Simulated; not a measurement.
**Geometry relaxation of WSe (part 1 of 2)**

WSe (slab, 4 atoms in the cell), computed with DFT, PBEsol, plane waves, PAW, no spin polarisation.

The structure derives from a Materials Project entry. Figures and captions count atoms from 1; the log counts them from 0 in places.

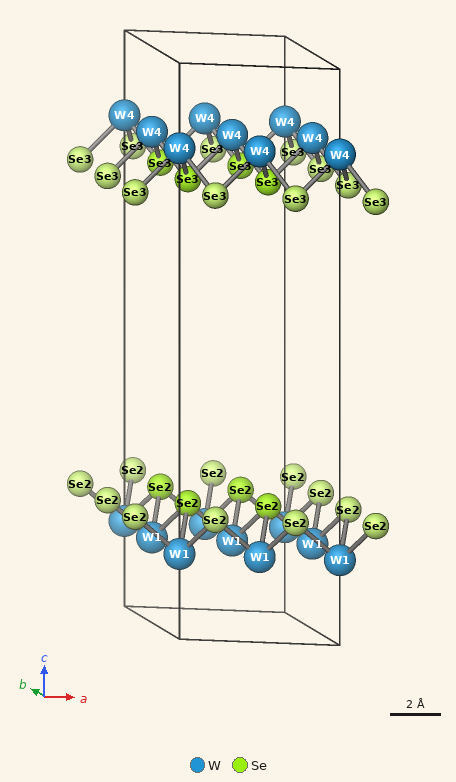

The structure as given in the input (ball-and-stick view of the 2 × 2 repeat of the cell, with the vacuum cut short, seen slightly off an axis; neighbours outside the cell are drawn fainter; atoms are numbered from 1 in the order of the input).

**Input file**
```yaml
crystal:
  lattice:
    - [3.2702526784, 0.0, 0.0]
    - [-1.6351263392, 2.8321218963, 0.0]
    - [0.0, 0.0, 31.6612169706]
  atoms:
    - { symbol: W, position: [0.0, 0.0, 0.2368828718] }
    - { symbol: Se, position: [0.3333333333, 0.6666666667, 0.2897164081] }
    - { symbol: Se, position: [0.3333333333, 0.6666666667, 0.7102835919] }
    - { symbol: W, position: [0.0, 0.0, 0.7631171282] }
basis:
  ecutwfc: 420
kpoints:
  mp_grid: { grid: [9, 9, 1] }
hamiltonian:
  xc: pbesol
scf:
  occupations: { method: gaussian, width: 0.05 }
output:
  forces: true
  eigenvalues: true
relax:
  adjacent_minimum: "off"
  f_tol: 0.005
  max_steps: 60
  max_displacement: 0.5
efield:
  axis: 3
  dipole_correction: true
  ramp_width: 0.04
```

Run as:
```bash
dft run input.yaml --threads 1 --pin off --max-ram 2560MiB --backend cpu --events-out ev --progress --plain --runs-dir out
```

**The program's output**
```
Engine: dft, x86_64-unknown-linux-gnu
Pseudopotentials: kind: paw
Pseudopotential: W, paw, valence charge 14, recommended cutoff 420 eV (normal), W.paw
Pseudopotential: Se, paw, valence charge 16, recommended cutoff 420 eV (normal), Se.paw
Functional definition: PBEsol
  exchange = pbesol_x
  correlation = pbesol_c
Crystal: 4 atoms, lattice volume = 293.238 Å³
Basis set: ecut = 420 eV, 5841 PW (Γ), exchange–correlation on 48×48×432 points (8 copies of the dense FFT grid, shifted against one another)
Bands: 36, of which v1, the nominal top of the filled ones, is band 30 counted from 1 (29 counted from 0)
Symmetry: 6 space group operations
k-points: 12 of 81 (time reversal used)
Non-local potential: W, projectors of the file, l = 0: 3, l = 1: 2, l = 2: 2, l = 3: 1
Non-local potential: Se, projectors of the file, l = 0: 2, l = 1: 2, l = 2: 3, l = 3: 1
PAW form: soft (Blöchl's): semilocal exchange-correlation on the pseudo side does not see the compensation charge
PAW frozen core: W, regenerated for the run's functional, and the local potential with it (the file was generated under x = pbe(κ = 0.804, μ = 0.2195149727645171), c = pbe(β = 0.06672455060314922))
PAW frozen core: Se, regenerated for the run's functional, and the local potential with it (the file was generated under x = pbe(κ = 0.804, μ = 0.2195149727645171), c = pbe(β = 0.06672455060314922))
PAW one-centre angular grid: W, 590 points (default); XC on 64 Gauss nodes
PAW one-centre angular grid: Se, 590 points (default); XC on 64 Gauss nodes
Initial density: superposition of atomic densities (neutral atoms: chi_scale 0, normalization atom), corrected by the library's trained network
Initial wavefunctions: pseudopotential atomic-orbital guess
Functional: x = pbesol(κ = 0.804, μ = 0.12345679012345678), c = pbesol(β = 0.046)
SCF iter   1: F=—  HF=-31357.846658 eV  |F-HF|=—  |Δ(HF+E_count)|=         —  Δρ=4.65e-3  dr2=9.23e-2  ethr=1.77e-3  p=0.000 e·Å  D=3.09e-14 V/Å  ΔV_dip=-0.00 eV  dr2_dipole=2.06e-9  V_vac-E_F(+/−)=5.30/5.30 eV  ⟨swp⟩=8.2  Hψ=1742  notcnv=0
efield: sawtooth ramp at fractional position 0.9800 (placed from the atoms, in the widest stretch of the axis that holds none; the zero of the levels goes with the place), width 0.0400; the density the first Hamiltonian is built on has a dipole p = 0.000 e·Å; the dipole correction subtracts the counter field D = 3.09e-14 V/Å, which shifts the + side's vacuum level by -0.00 eV against the − side's; the planar-averaged density in the ramp window peaks in size at 1.1e-4 e/Å³
preconditioner: auto → Resta (q_TF=auto, 2.094 Å⁻¹)  ε∞=3.7  [insulator: Δε(μ)=0.336 eV  Ē_g=6.457 eV  σ=0.050 eV  W_gap=1.00  n_scr=20 (ndim 8)  ℏωp=10.6 eV  f_vac=0.644  D(μ)=0.00/eV (n_scr^D=0)  ε∞_Penn≈3.7  vacuum switching on, ρ_ref=3.0e-3 e/Å³]
SCF iter   2: F=—  HF=-31357.838708 eV  |F-HF|=—  |Δ(HF+E_count)|=   7.95e-3  Δρ=2.68e-3  dr2=4.51e-2  ethr=1.54e-4  p=-0.000 e·Å  D=-4.78e-5 V/Å  ΔV_dip=0.00 eV  dr2_dipole=9.59e-9  V_vac-E_F(+/−)=5.07/5.07 eV  ⟨swp⟩=2.2  Hψ=678  notcnv=0  defer=22
SCF iter   3: F=—  HF=-31357.836835 eV  |F-HF|=—  |Δ(HF+E_count)|=   1.87e-3  Δρ=1.66e-3  dr2=2.14e-2  ethr=7.52e-5  p=-0.000 e·Å  D=-3.62e-5 V/Å  ΔV_dip=0.00 eV  dr2_dipole=1.84e-9  V_vac-E_F(+/−)=4.98/4.98 eV  ⟨swp⟩=2.0  Hψ=578  notcnv=0  defer=22
SCF iter   4: F=—  HF=-31357.835778 eV  |F-HF|=—  |Δ(HF+E_count)|=   1.06e-3  Δρ=3.68e-4  dr2=1.44e-3  ethr=3.57e-5  p=0.000 e·Å  D=1.42e-6 V/Å  ΔV_dip=-0.00 eV  dr2_dipole=6.51e-8  V_vac-E_F(+/−)=4.81/4.81 eV  ⟨swp⟩=2.0  Hψ=556  notcnv=0  defer=22
SCF iter   5: F=—  HF=-31357.836931 eV  |F-HF|=—  |Δ(HF+E_count)|=   1.15e-3  Δρ=2.17e-4  dr2=4.10e-4  ethr=2.40e-6  p=0.000 e·Å  D=6.44e-5 V/Å  ΔV_dip=-0.00 eV  dr2_dipole=8.02e-7  V_vac-E_F(+/−)=4.74/4.74 eV  ⟨swp⟩=2.5  Hψ=556  notcnv=0  defer=22
SCF iter   6: F=—  HF=-31357.837216 eV  |F-HF|=—  |Δ(HF+E_count)|=   2.84e-4  Δρ=7.49e-5  dr2=6.46e-5  ethr=6.83e-7  p=-0.000 e·Å  D=-1.82e-4 V/Å  ΔV_dip=0.01 eV  dr2_dipole=5.05e-6  V_vac-E_F(+/−)=4.72/4.72 eV  ⟨swp⟩=2.0  Hψ=534  notcnv=0  defer=22
SCF iter   7: F=—  HF=-31357.837260 eV  |F-HF|=—  |Δ(HF+E_count)|=   4.45e-5  Δρ=7.14e-5  dr2=6.90e-5  ethr=1.08e-7  p=0.000 e·Å  D=2.82e-4 V/Å  ΔV_dip=-0.01 eV  dr2_dipole=1.27e-5  V_vac-E_F(+/−)=4.70/4.71 eV  ⟨swp⟩=2.1  Hψ=553  notcnv=0  defer=22
SCF iter   8: F=—  HF=-31357.837257 eV  |F-HF|=—  |Δ(HF+E_count)|=   3.06e-6  Δρ=1.88e-5  dr2=2.70e-6  ethr=1.08e-7  p=0.000 e·Å  D=1.30e-6 V/Å  ΔV_dip=-0.00 eV  dr2_dipole=1.45e-9  V_vac-E_F(+/−)=4.70/4.70 eV  ⟨swp⟩=2.0  Hψ=505  notcnv=0  defer=22
SCF iter   9: F=-31357.837258 eV  HF=-31357.837258 eV  |F-HF|=1.87e-7  |Δ(HF+E_count)|=   1.07e-6  Δρ=6.47e-6  dr2=1.65e-7  ethr=1.04e-9  p=0.000 e·Å  D=8.50e-6 V/Å  ΔV_dip=-0.00 eV  dr2_dipole=9.76e-9  V_vac-E_F(+/−)=4.70/4.70 eV  ⟨swp⟩=11.7  Hψ=2007  notcnv=0
SCF 1 converged in 9 iterations: F = -31357.837258 eV  dr2 = 1.65e-7
  greatest PAW one-centre occupation: 1.000 electrons in one spin orbital (limit 2), on the Se atom at site 1 (counted from 0), in its partial waves of l = 2
relax step   1: F+E_penalty+E_count = -31357.83725848 eV  Δ(F+E_penalty+E_count) = +0.000e0 eV  max|allowed force component| = 7.283e-1 eV/Å  Δτ_max = 0.0000 Å  (9 SCF iters, dr2 threshold 6.25e-7 eV, accepted)
Initial density: handed on by an earlier stage of this run
Initial wavefunctions: those handed on with the density
iter 1 solved again at ethr=1.02e-4 eV; its pass at ethr=3.10e-3 eV (dr2=6.15e-2 eV) is discarded
SCF iter   1: F=—  HF=-31357.839676 eV  |F-HF|=—  |Δ(HF+E_count)|=         —  Δρ=2.90e-3  dr2=6.10e-2  ethr=1.02e-4  p=0.000 e·Å  D=8.50e-6 V/Å  ΔV_dip=-0.00 eV  dr2_dipole=9.48e-9  V_vac-E_F(+/−)=4.77/4.78 eV  ⟨swp⟩=1.8  Hψ=1464  notcnv=0  defer=22
efield: sawtooth ramp at fractional position 0.9800 (handed on by an earlier solve), width 0.0400; the density the first Hamiltonian is built on has a dipole p = 0.000 e·Å; the dipole correction subtracts the counter field D = 8.50e-6 V/Å, which shifts the + side's vacuum level by -0.00 eV against the − side's; the planar-averaged density in the ramp window peaks in size at 5.8e-6 e/Å³
preconditioner: auto → Resta (q_TF=auto, 2.094 Å⁻¹)  ε∞=3.6  [insulator: Δε(μ)=0.306 eV  Ē_g=6.625 eV  σ=0.050 eV  W_gap=1.00  n_scr=20 (ndim 8)  ℏωp=10.6 eV  f_vac=0.652  D(μ)=0.00/eV (n_scr^D=0)  ε∞_Penn≈3.6  vacuum switching on, ρ_ref=3.2e-3 e/Å³]
SCF iter   2: F=—  HF=-31357.829218 eV  |F-HF|=—  |Δ(HF+E_count)|=   1.05e-2  Δρ=1.25e-3  dr2=5.84e-3  ethr=1.02e-4  p=-0.000 e·Å  D=-9.20e-6 V/Å  ΔV_dip=0.00 eV  dr2_dipole=7.86e-9  V_vac-E_F(+/−)=4.64/4.64 eV  ⟨swp⟩=2.0  Hψ=558  notcnv=0  defer=22
SCF iter   3: F=—  HF=-31357.829037 eV  |F-HF|=—  |Δ(HF+E_count)|=   1.81e-4  Δρ=6.76e-4  dr2=3.25e-3  ethr=9.73e-6  p=0.000 e·Å  D=7.22e-6 V/Å  ΔV_dip=-0.00 eV  dr2_dipole=8.29e-9  V_vac-E_F(+/−)=4.66/4.66 eV  ⟨swp⟩=2.2  Hψ=546  notcnv=0  defer=22
SCF iter   4: F=—  HF=-31357.828959 eV  |F-HF|=—  |Δ(HF+E_count)|=   7.80e-5  Δρ=3.77e-4  dr2=9.18e-4  ethr=5.41e-6  p=-0.000 e·Å  D=-4.22e-6 V/Å  ΔV_dip=0.00 eV  dr2_dipole=1.41e-9  V_vac-E_F(+/−)=4.67/4.67 eV  ⟨swp⟩=2.1  Hψ=537  notcnv=0  defer=22
SCF iter   5: F=—  HF=-31357.828982 eV  |F-HF|=—  |Δ(HF+E_count)|=   2.34e-5  Δρ=1.12e-4  dr2=8.67e-5  ethr=1.53e-6  p=-0.000 e·Å  D=-3.13e-6 V/Å  ΔV_dip=0.00 eV  dr2_dipole=8.09e-10  V_vac-E_F(+/−)=4.68/4.68 eV  ⟨swp⟩=1.9  Hψ=484  notcnv=0  defer=22
SCF iter   6: F=-31357.828998 eV  HF=-31357.829000 eV  |F-HF|=2.03e-6  |Δ(HF+E_count)|=   1.82e-5  Δρ=2.48e-5  dr2=5.83e-6  ethr=5.53e-8  p=0.000 e·Å  D=5.06e-6 V/Å  ΔV_dip=-0.00 eV  dr2_dipole=3.51e-9  V_vac-E_F(+/−)=4.68/4.68 eV  ⟨swp⟩=11.8  Hψ=2035  notcnv=0
SCF 2 converged in 6 iterations: F = -31357.828998 eV  dr2 = 5.83e-6
relax step   2: F+E_penalty+E_count = -31357.82899829 eV  Δ(F+E_penalty+E_count) = +8.260e-3 eV  max|allowed force component| = 8.683e-1 eV/Å  Δτ_max = 0.0473 Å  (6 SCF iters, dr2 threshold 3.32e-5 eV, rejected (line search))
SCF iter   1: F=—  HF=-31357.872760 eV  |F-HF|=—  |Δ(HF+E_count)|=         —  Δρ=1.44e-3  dr2=1.57e-2  ethr=2.57e-4  p=0.000 e·Å  D=5.06e-6 V/Å  ΔV_dip=-0.00 eV  dr2_dipole=8.50e-9  V_vac-E_F(+/−)=4.64/4.64 eV  ⟨swp⟩=2.9  Hψ=848  notcnv=0  defer=22
efield: sawtooth ramp at fractional position 0.9800 (handed on by an earlier solve), width 0.0400; the density the first Hamiltonian is built on has a dipole p = 0.000 e·Å; the dipole correction subtracts the counter field D = 5.06e-6 V/Å, which shifts the + side's vacuum level by -0.00 eV against the − side's; the planar-averaged density in the ramp window peaks in size at 2.2e-6 e/Å³
preconditioner: auto → Resta (q_TF=auto, 2.094 Å⁻¹)  ε∞=3.7  [insulator: Δε(μ)=0.360 eV  Ē_g=6.493 eV  σ=0.050 eV  W_gap=1.00  n_scr=20 (ndim 8)  ℏωp=10.6 eV  f_vac=0.647  D(μ)=0.00/eV (n_scr^D=0)  ε∞_Penn≈3.7  vacuum switching on, ρ_ref=3.1e-3 e/Å³]
SCF iter   2: F=—  HF=-31357.869994 eV  |F-HF|=—  |Δ(HF+E_count)|=   2.77e-3  Δρ=6.58e-4  dr2=1.74e-3  ethr=2.61e-5  p=-0.000 e·Å  D=-1.64e-5 V/Å  ΔV_dip=0.00 eV  dr2_dipole=9.64e-9  V_vac-E_F(+/−)=4.71/4.71 eV  ⟨swp⟩=2.2  Hψ=609  notcnv=0  defer=22
SCF iter   3: F=—  HF=-31357.869892 eV  |F-HF|=—  |Δ(HF+E_count)|=   1.02e-4  Δρ=3.55e-4  dr2=1.07e-3  ethr=2.89e-6  p=0.000 e·Å  D=3.31e-6 V/Å  ΔV_dip=-0.00 eV  dr2_dipole=5.90e-9  V_vac-E_F(+/−)=4.70/4.70 eV  ⟨swp⟩=2.1  Hψ=540  notcnv=0  defer=22
SCF iter   4: F=—  HF=-31357.869839 eV  |F-HF|=—  |Δ(HF+E_count)|=   5.28e-5  Δρ=1.88e-4  dr2=1.95e-4  ethr=1.79e-6  p=-0.000 e·Å  D=-2.84e-6 V/Å  ΔV_dip=0.00 eV  dr2_dipole=2.34e-10  V_vac-E_F(+/−)=4.70/4.70 eV  ⟨swp⟩=2.0  Hψ=519  notcnv=0  defer=22
SCF iter   5: F=—  HF=-31357.869841 eV  |F-HF|=—  |Δ(HF+E_count)|=   1.97e-6  Δρ=4.98e-5  dr2=1.09e-5  ethr=3.25e-7  p=-0.000 e·Å  D=-2.59e-6 V/Å  ΔV_dip=0.00 eV  dr2_dipole=1.19e-9  V_vac-E_F(+/−)=4.69/4.69 eV  ⟨swp⟩=2.0  Hψ=522  notcnv=0  defer=22
SCF iter   6: F=—  HF=-31357.869834 eV  |F-HF|=—  |Δ(HF+E_count)|=   7.03e-6  Δρ=1.39e-5  dr2=2.13e-6  ethr=1.81e-8  p=0.000 e·Å  D=8.81e-6 V/Å  ΔV_dip=-0.00 eV  dr2_dipole=1.33e-8  V_vac-E_F(+/−)=4.69/4.69 eV  ⟨swp⟩=2.0  Hψ=536  notcnv=0  defer=22
SCF iter   7: F=—  HF=-31357.869834 eV  |F-HF|=—  |Δ(HF+E_count)|=   3.77e-7  Δρ=7.00e-6  dr2=6.63e-7  ethr=3.54e-9  p=-0.000 e·Å  D=-2.85e-5 V/Å  ΔV_dip=0.00 eV  dr2_dipole=1.18e-7  V_vac-E_F(+/−)=4.69/4.69 eV  ⟨swp⟩=2.0  Hψ=551  notcnv=0  defer=22
SCF iter   8: F=—  HF=-31357.869834 eV  |F-HF|=—  |Δ(HF+E_count)|=   4.55e-8  Δρ=3.22e-6  dr2=1.15e-7  ethr=1.10e-9  p=0.000 e·Å  D=6.27e-6 V/Å  ΔV_dip=-0.00 eV  dr2_dipole=6.64e-9  V_vac-E_F(+/−)=4.69/4.69 eV  ⟨swp⟩=2.1  Hψ=512  notcnv=0  defer=22
SCF iter   9: F=-31357.869834 eV  HF=-31357.869834 eV  |F-HF|=1.11e-9  |Δ(HF+E_count)|=   1.40e-8  Δρ=9.44e-7  dr2=1.03e-8  ethr=1.67e-10  p=-0.000 e·Å  D=-6.57e-7 V/Å  ΔV_dip=0.00 eV  dr2_dipole=4.80e-11  V_vac-E_F(+/−)=4.69/4.69 eV  ⟨swp⟩=11.1  Hψ=1806  notcnv=0
SCF 3 converged in 9 iterations: F = -31357.869834 eV  dr2 = 1.03e-8
relax step   3: F+E_penalty+E_count = -31357.86983437 eV  Δ(F+E_penalty+E_count) = -3.258e-2 eV  max|allowed force component| = 2.809e-2 eV/Å  Δτ_max = 0.0235 Å  (9 SCF iters, dr2 threshold 1.00e-7 eV, accepted)
```

Cost: the run behind this (4 atoms in its input) took 45 s (wall time) on one thread of Intel Xeon Platinum 8259CL (Skylake/Cascade Lake), with a peak memory of 0.55 GiB. The host was shared, and the program was a development build.
